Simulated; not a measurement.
# CaF₂: how well the lattice conducts heat

Fluorite (CaF₂) in the cubic space group Fm3̄m, a = 5.326 Å. LDA force constants from the program, at the computed lattice constants; third-order terms from a 4 × 4 × 4 supercell, between atoms up to 4.8 Å apart, 21 × 21 × 21 phonon wavevectors.

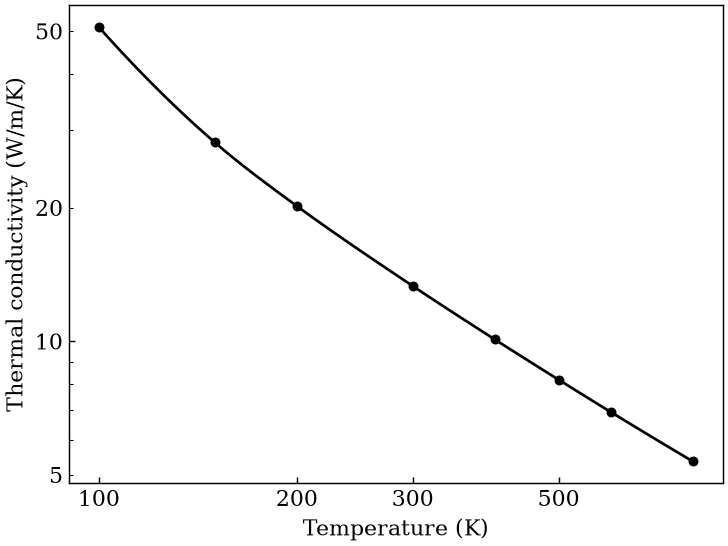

At 300 K the lattice conducts 13 W/m/K. From 300 K up the conductivity falls as T to the power −0.93, close to the 1/T that scattering between three phonons gives. Three-phonon scattering and scattering by natural isotopes are included in the relaxation-time approximation, which counts normal processes as resistive and so tends to lie low. Four-phonon processes, which would lower the values, aren't included, nor are surfaces and defects, which limit real samples at low temperature.

Run time: 12 min on 1 × NVIDIA GB200 (shared by up to 2 runs) with 18 threads of Arm Neoverse V2, shared host (finite-displacement phonons and thermal conductivity, LDA, CaF2, 3 atoms in the unit cell, k-mesh 8×8×8, cutoff 420 eV, q-mesh 8×8×8, third-order supercell 4×4×4, dense mesh 21×21×21).
